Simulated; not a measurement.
# Charge state 0 of H_O in MgO (Fm-3m), part 2 of 2

Wanted: the geometry of H_O at charge 0 in MgO (Fm-3m), and the states that it brings. We take a cell of 54 host atoms with 1 O taken out and 1 H put in.

Plane-wave PAW DFT, r2SCAN; relaxation and single points of a defect supercell.

So far: Starting point; Relaxation, r2SCAN.

### Step 2. Relaxation, r2SCAN (continued)

Level of this step: plane-wave PAW DFT, r2SCAN; relaxation of all atoms of a defect supercell; PAW set soft_1.

Step by step:

```
step  energy less that of the first step (eV)  largest force component (eV/Å)
   1                                   0.0000                          1.3565
   2                                  -0.8561                          0.5681
   3                                  -1.1409                          0.3560
   4                                  -1.3011                          0.1977
   5                                  -1.3188                          0.2611
   6                                  -1.3290                          0.1238
   7                                  -1.3393                          0.0284
   8                                  -1.3396                          0.0232
   9                                  -1.3396                          0.0083
```

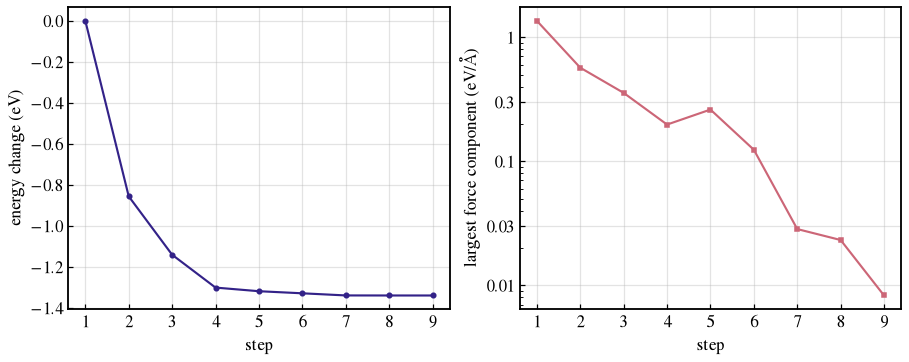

Energy and largest force along the relaxation.

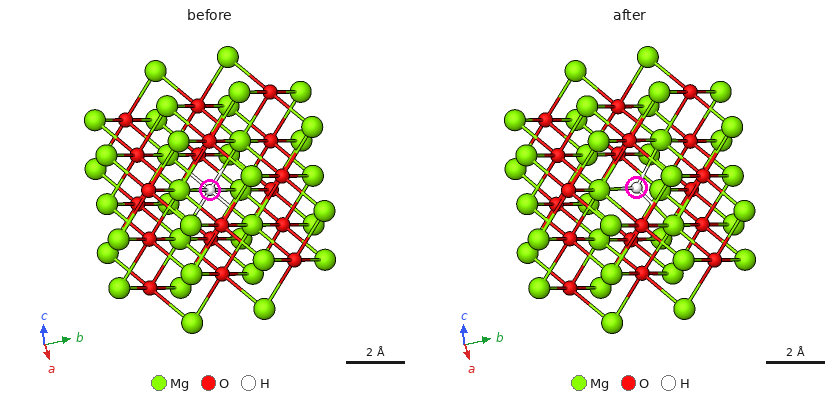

Before and after: the atoms that start within 5 Å of the centre. H28, which moves most, is ringed if it is among them.

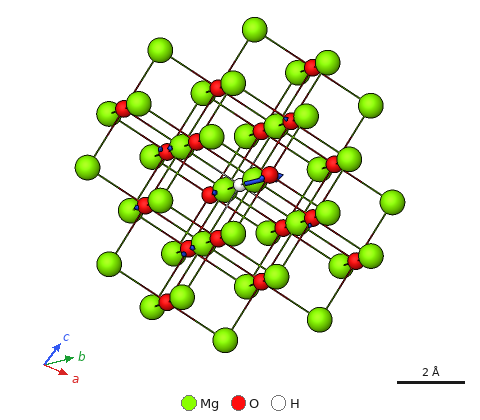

Displacements in the relaxation from the typed sites near the centre, exaggerated, the mean shift taken out; the longest in the cell stands for 0.59 Å.

The atoms that moved most (Å, from the sites as typed, ahead of the random displacement, the mean shift of all atoms taken out):

```
atom      dx      dy      dz  length
 H28   0.338   0.339   0.337   0.585
Mg45  -0.051  -0.039  -0.038   0.074
Mg33  -0.038  -0.051  -0.038   0.074
Mg29  -0.038  -0.038  -0.051   0.074
 O26  -0.048  -0.048  -0.003   0.068
 O22  -0.048  -0.003  -0.048   0.068
 O10  -0.003  -0.048  -0.048   0.068
Mg47   0.019   0.056   0.019   0.062
```

The largest force component ends at 0.0083 eV/Å, within the tolerance of 0.02 eV/Å. The energy fell by 1.34 eV, counted from the randomly displaced start.

Neighbours of H28 at the end:

```
atom  distance (Å)
Mg47         1.876
Mg35         1.877
Mg51         1.877
 O30         2.546
 O46         2.547
 O34         2.548
Mg29         2.548
Mg45         2.548
Mg33         2.550
```

### Step 3. Single point on the relaxed structure

Defect states can disperse in a cell of this size, so the energy is taken again at a 2×2×2 shifted mesh, on the relaxed structure. This run also reports how far each state near the gap is spread, and the spin density at the nuclei.

The sampling is now a 2×2×2 shifted mesh.

q0_M1.point/input.yaml reads:

```yaml
crystal:
  checkpoint: "../q0_M1.relax.run"
  host: checkpoint
basis:
  ecutwfc: 500
  xc_grid: 2
hamiltonian:
  xc: r2scan
  pseudopotentials: { kind: paw, paw: { folder: soft_1 } }
kpoints:
  mp_grid: { grid: [2, 2, 2], shift: [0.5, 0.5, 0.5] }
magnetization:
  spin_polarized: true
  initial_magnetization: 1
  spin_locking: { lock_magnetization: hard }
scf:
  occupations: { method: fermi_dirac, width: 0.01 }
  max_iter: 60
output:
  forces: true
  eigenvalues: true
  charged_corrections:
    epsilon: 3.24
    static_epsilon: 10.37
    defect_position: [0.5, 0.5, 0.5]
  eigenstates: { localisation: true }
  populations: true
  efg: {}
checkpoint:
  read: "../q0_M1.relax.run"
  write: "../q0_M1.point.run"
  compress: false
  write_wavefunctions: false
  write_every: 100000
```

Command:

```sh
> dft run input.yaml --threads 4 --pin off --max-ram 7536MiB --backend cpu --events-out ev --progress --plain --runs-dir out
```

Numbers of over 12 decimals in the logs are rounded to 6 here.

Log:

```text
[...]
crystal.checkpoint: the structure is that of <dir>, a `relax` run, at its step 9: its result, under r2scan at a charge of 0 e; 54 atoms read, 0 with a starting moment; crystal.structure_sha256 for this input is
[...]
Crystal: 54 atoms, lattice volume = 502.776 Å³
Basis set: ecut = 500 eV, 12675 PW (Γ), exchange–correlation on 144×144×144 points (8 copies of the dense FFT grid, shifted against one another)
Bands: 268, of which v1, the nominal top of the filled ones, is band 214 counted from 1 (213 counted from 0)
Symmetry: 1 space group operations
[...]
k-points: 4 of 8 (time reversal used)
[...]
Stability of the state it starts from, as read at its close in the collinear treatment: not read, because the mixer in use, unlike msr1, does not test its closes by its own steps (another_mixer); its run was given moments
Starting moments: Σ|m| = 1 μB on 54 of 54 sites; this step starts from the density that it was given
[...]
SCF iter  10: F=-66896.166163 eV  HF=-66896.166163 eV  |F-HF|=6.55e-10  |Δ(HF+E_count)|=   1.41e-8  Δρ=8.51e-7 (↑8.40e-7 ↓8.51e-7)  dr2=9.42e-9  dr2_τ=1.58e-10  dr2_m=2.07e-10  M=1.000 μB ∫|m|=1.081 μB  ethr=1.64e-11  ⟨swp⟩=3.5  Hψ=4585  notcnv=0
SCF 1 converged in 10 iterations: F = -66896.166163 eV  dr2 = 9.42e-9
[...]
this state was not tested for a lower state beside it, because the mixer in use, unlike msr1, does not test its closes by its own steps (another_mixer; see scf.mixing.algorithm and scf.lower_state_search)
SCF converged after 10 iterations
Magnetization: 1.0000 μB (214.0000 up, 213.0000 down)
Absolute magnetization: 1.0720 μB (∫|ρ↑−ρ↓|, with the PAW one-centre terms)
[...]
Per-site moments (μB) at R_I (Å): [(0.000170667, 0.864613), (0.00074052, 0.866407), (0.00017624, 0.863116), [... 51 left out ...]
Free energy (F): -66896.166163 eV
[...]
Internal energy: -66896.166163 eV  (E = F + TS)
E sigma→0 (E₀):  -66896.166163 eV
Fermi energy:    13.274475 (↑ 13.454768, ↓ 10.606969) eV
[...]
--- Forces (eV/Å), atoms counted from 1 ---
  atom   1  Mg    -0.00044041    -0.00148996    -0.00106236
  atom   2  O     -0.00005737    -0.00022347    -0.00099698
  [... 25 atoms left out ...]
  atom  28  H      0.05963970     0.05613808     0.05930088
  atom  29  Mg    -0.03201868    -0.03171790     0.11699392
  [... 2 atoms left out ...]
  atom  32  O      0.00220322    -0.00599399     0.01436861
  atom  33  Mg    -0.02998136     0.11688112    -0.03377384
  [... 1 atom left out ...]
  atom  35  Mg    -0.07662665     0.00204758     0.00609108
  [... 4 atoms left out ...]
  atom  40  O     -0.00709421     0.01374206     0.00543666
  [... 3 atoms left out ...]
  atom  44  O     -0.00514575     0.00224191     0.01483652
  atom  45  Mg     0.11772560    -0.02911230    -0.03322337
  [... 1 atom left out ...]
  atom  47  Mg     0.00223073    -0.07776607     0.00415954
  [... 3 atoms left out ...]
  atom  51  Mg     0.00736020     0.00524650    -0.07779208
  [... 3 atoms left out ...]
  max |Σ_I F_I| component: 3.80e-2 eV/Å
--- PAW observables at the nuclei: V_zz in 10²¹ V/m², potentials from the cell's mean, atoms counted from 1 ---
  [... 54 lines on atoms farther from the defect left out ...]
  atom  28  H  V_zz =    -0.590787   η = 0.0049   by run symmetry: allowed
            electrostatic potential = -46.231742 V   contact ρ = 3.125238 e/Å³   contact ρ_s (e/Å³): all electrons +0.253032, valence +0.255189
  atom  29  Mg V_zz =    +0.716638   η = 0.9259   by run symmetry: allowed
[...]
atom  32  O  V_zz =    +0.793562   η = 0.5450   by run symmetry: allowed
[...]
atom  33  Mg V_zz =    +0.712905   η = 0.9372   by run symmetry: allowed
[...]
atom  35  Mg V_zz =    -0.626404   η = 0.7645   by run symmetry: allowed
[...]
atom  40  O  V_zz =    +0.792464   η = 0.5492   by run symmetry: allowed
[...]
atom  44  O  V_zz =    +0.793748   η = 0.5449   by run symmetry: allowed
[...]
atom  45  Mg V_zz =    +0.712495   η = 0.9378   by run symmetry: allowed
[...]
atom  47  Mg V_zz =    -0.629393   η = 0.7496   by run symmetry: allowed
[...]
atom  51  Mg V_zz =    -0.625534   η = 0.7661   by run symmetry: allowed
[...]
--- Band table (eV; the first three rows and the last of 8) ---
[...]
[... further k-points left out ...]
--- Löwdin populations: 54 sites ---
  site symbol       q [e]    m [muB]
     0     Mg      8.4336     0.0002
     1      O      7.4240     0.0006
  [... 25 atoms left out ...]
    27      H      1.6731     0.0394
    28     Mg      8.5758     0.1436
  [... 2 atoms left out ...]
    31      O      7.4219     0.0059
    32     Mg      8.5764     0.1443
  [... 1 atom left out ...]
    34     Mg      8.4469     0.0026
  [... 4 atoms left out ...]
    39      O      7.4219     0.0059
  [... 3 atoms left out ...]
    43      O      7.4219     0.0059
    44     Mg      8.5761     0.1439
  [... 1 atom left out ...]
    46     Mg      8.4470     0.0026
  [... 3 atoms left out ...]
    50     Mg      8.4469     0.0025
  [... 3 atoms left out ...]
  spilling = 0.009308 (of n_electrons = 427.000000)
```

Wall time 2.4 min (4 threads of Arm Neoverse V1, shared host); peak memory 3.7 GiB.

In the SCF lines HF is the Harris–Foulkes energy and dr2 the Hartree energy of the density residual, in eV; the loop may stop once dr2 is under the threshold and the program's other checks hold. Hψ counts applications of the Hamiltonian.

Under r2SCAN at a 2×2×2 shifted mesh the largest force component on this structure is 0.12 eV/Å, so it isn't at rest in these settings.

States next to the filling edge at the first k-point, on the run's own zero (eigenstates.tsv). The participation number counts the atoms that a state is spread over, of 54; bands count from 0.

```
spin  band  energy (eV)  occupation  participation  largest share on  share
down   207        7.023        1.00           22.1               O52   0.06
down   208        7.186        1.00           25.0               O22   0.06
down   209        7.186        1.00           25.0               O26   0.07
down   210        7.372        1.00           11.5               H28   0.23
down   211        7.459        1.00           26.0               O52   0.06
down   212        7.459        1.00           26.0               O48   0.06
down   213       13.720        0.00           47.8               H28   0.05
down   214       14.811        0.00           19.1               H28   0.15
down   215       15.283        0.00           12.8               H28   0.20
down   216       15.284        0.00           12.8               H28   0.20
down   217       15.954        0.00           48.1               H28   0.03
  up   208        7.168        1.00           25.7               O54   0.06
  up   209        7.168        1.00           25.7               O16   0.06
  up   210        7.261        1.00           18.8               H28   0.14
  up   211        7.442        1.00           26.7               O52   0.05
  up   212        7.442        1.00           26.8               O48   0.05
  up   213       12.671        1.00            9.9               H28   0.21
  up   214       14.081        0.00           52.2               H28   0.03
  up   215       15.054        0.00           12.4               H28   0.20
  up   216       15.056        0.00           12.4               H28   0.20
  up   217       15.809        0.00           50.8               O54   0.03
  up   218       16.302        0.00           51.0               O22   0.03
```

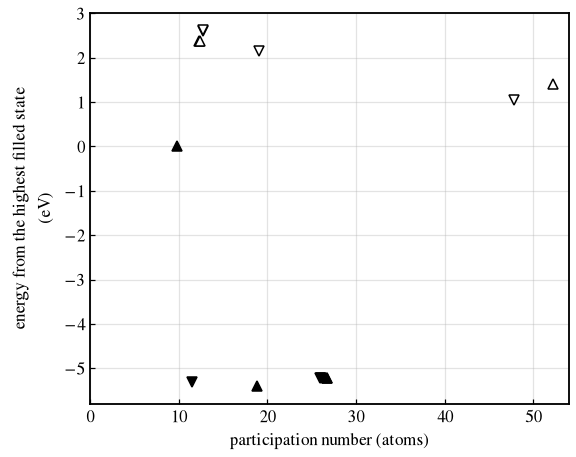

States next to the filling edge at the first k-point: energy against spread. Filled marks are occupied, open marks empty; triangles up and down are the spins.

Under r2SCAN at the first k-point of a 2×2×2 shifted mesh, the highest filled state is spin up, spread over 10 of 54 atoms, and the lowest empty one, 1.05 eV above it, is spin down, spread over 48 of 54 atoms.

Löwdin populations of the atoms near the centre, and their excess over far atoms of the same element, which can also hold differences between inequivalent host sites (the log counts sites from 0):

```
atom  distance from the centre (Å)  electrons  excess
 H28                          0.59      1.673       -
Mg45                          2.15      8.576   0.139
Mg51                          2.16      8.447   0.010
Mg47                          2.16      8.447   0.010
Mg33                          2.16      8.576   0.139
Mg29                          2.16      8.576   0.139
Mg35                          2.17      8.447   0.010
 O44                          2.94      7.422  -0.005
```

The largest moments in the atoms' spheres: H28 0.08, O26 0.04, O10 0.04, O22 0.04, Mg33 0.03, Mg45 0.03 μB.

Contact couplings A = (2/3) μ0 ge μB gN μN ρs / (2S h), for each element's most abundant magnetic isotope:

```
atom  isotope  distance from the centre (Å)  contact spin density (e/Å³)  A (MHz)
 H28       1H                          0.59                        0.253    167.6
 O26      17O                          3.04                         1.02    -91.4
 O10      17O                          3.05                         1.02    -91.2
 O22      17O                          3.04                         1.01    -91.1
Mg33     25Mg                          2.16                         1.46    -59.1
Mg45     25Mg                          2.15                         1.45    -59.0
Mg29     25Mg                          2.16                         1.45    -58.8
 O30      17O                          3.01                        0.264    -23.7
 O46      17O                          3.00                        0.263    -23.6
 O34      17O                          3.00                        0.261    -23.5
```

From the caveats of place-levels on the r2SCAN run of this state at a 2×2×2 shifted mesh, each cut to its opening words:

- charge 0 (1 μB): its alignment with the host at atomic sites is doubtful: the cell is too small to show whether the defect's potential has decayed: take a larger one
- charge 0 (1 μB): flagged: stability check not made

### Step 4. What came out

| Quantity | Value |
| --- | --- |
| charge | 0 |
| total moment | 1.00 μB, locked in the input |
| energy gained in the first finished relaxation of this state as set up | 1.34 eV, from the randomly displaced start |
| largest displacement from the ideal sites | 0.59 Å |
| neighbours of H28 | Mg 1.88, Mg 1.88, Mg 1.88, O 2.55, O 2.55, O 2.55, Mg 2.55, Mg 2.55, Mg 2.55 Å |
| move of H28 off its site | 0.59 Å |
| highest filled state at the first k-point | spin up, spread over 10 of 54 atoms |
| lowest empty state at the first k-point | 1.05 eV above it, spin down, spread over 48 of 54 atoms |
| largest contact hyperfine coupling | 168 MHz (1H, H28) |

In words: At charge 0 the cell relaxes by 1.34 eV from its start (a figure that depends in part on that start) in its first finished relaxation; after the last one (r2SCAN) atoms stand up to 0.59 Å from the ideal sites; at the first k-point the highest filled state is spread over 10 of 54 atoms and the lowest empty one lies 1.05 eV above it. place-levels (r2SCAN) holds charge 0 at 1 μB, and puts (+1/0) at 5.86 eV and (0/−1) at 5.95 eV above the valence top, with a gap of 5.68 eV. The energy fell by 1.340 eV from the randomly displaced start; against the sites as typed, H28 ends farthest off, by 0.59 Å, once the mean shift is taken out. Keep in mind: the images are only 8.9 Å apart; r2SCAN makes the gap too small and tends to spread out bound carriers; force components of up to 0.12 eV/Å remain in a run at the final settings.

[Logs are printed without paths, hosts, clocks, repeated set-up lines and the standing remarks that a program may print on its own settings, such as how far it seeks lower states.]

[Hosts, paths, dates, database ids (printed as entryN), source tags and the programs' standing remarks are cut or masked in the printed files.]

[A defect's name tells the site on which it was built; relaxed atoms can leave that site.]

[For some hosts the program warned that the k-mesh of the response run may be too coarse for force constants and the static dielectric constant; such warnings are not shown here.]
